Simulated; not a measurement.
# How TiC reflects light

TiC (space group Fm3̄m, No. 225), a = 4.319 Å. The run used PBE, from independent transitions between the bands, on a mesh of 8 × 8 × 8 k-points. The carriers enter as a Drude term with a damping of 0.10 eV, which is set by hand.

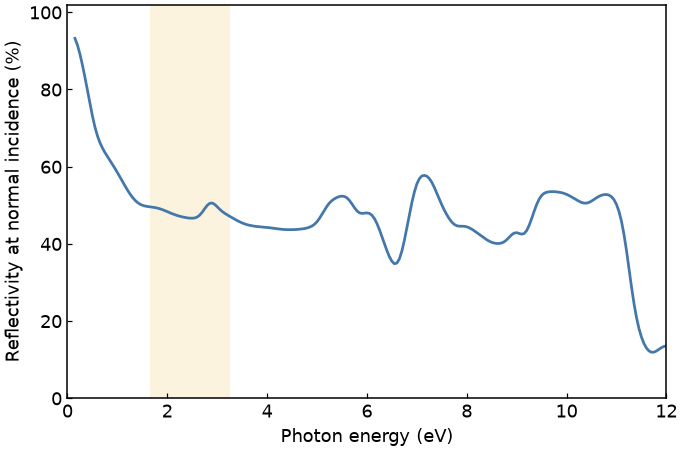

At 0.5 eV the metal reflects 73 % of the light. Within the visible range (shaded) the value runs between 47 and 51 %. The carriers alone would have a plasma energy of 3.6 eV; transitions between bands shape the curve as well.

The mesh is coarse for a metal, so the part at low energy may not be settled. Local fields are left out.

Unless a measurement is named, the values are calculated.

Cost of the run (SCF and optical response, PBE, TiC, 2 atoms, k-mesh 12×12×12, cutoff 420 eV, dense mesh 8×8×8): 3.9 s of wall time on 4 threads of Arm Neoverse V1, shared host.
